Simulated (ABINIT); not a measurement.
# Electron bands of HfS₂

HfS₂, trigonal, space group P3̄m1 (No. 164), with a = 3.635 Å and c = 5.850 Å. The bands below were computed with PBE in ABINIT (a plane-wave cutoff of 680 eV). Dots are the computed points. Zero is the top of the valence band.

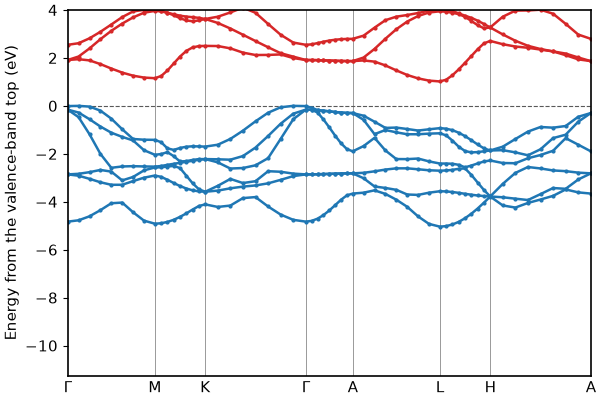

Along this path the valence-band top lies between Γ and K (about 13 % of the way from Γ) and the conduction-band bottom at L. That makes an indirect gap of 1.02 eV. Vertical transitions start at 1.92 eV, at Γ. The top valence bands (6 of them) reach down to −5.0 eV. PBE as a rule gives too small a gap, so the measured one is probably larger. No spin–orbit coupling is included, which for Hf changes the bands noticeably.

| point | highest filled (eV) | lowest empty (eV) | difference (eV) |
| --- | --- | --- | --- |
| Γ | −0.01 | 1.91 | 1.92 |
| M | −1.42 | 1.15 | 2.57 |
| K | −1.70 | 2.50 | 4.20 |
| A | −0.30 | 1.87 | 2.17 |
| L | −0.93 | 1.02 | 1.95 |
| H | −1.86 | 2.71 | 4.57 |

Wall times in the study that this comes from, which may hold more runs than are used here (ABINIT, PBE, HfS2, 3 atoms, cutoff 25 Ha), all on 4 MPI ranks of Arm Neoverse V2, shared host:

| run | k-mesh | wall time |
| --- | --- | --- |
| SCF | 6×6×4 | 8.9 s |
| bands | – | 13 s |

Each time is that of one step. Some steps read the files of earlier runs, which need not all be listed here.
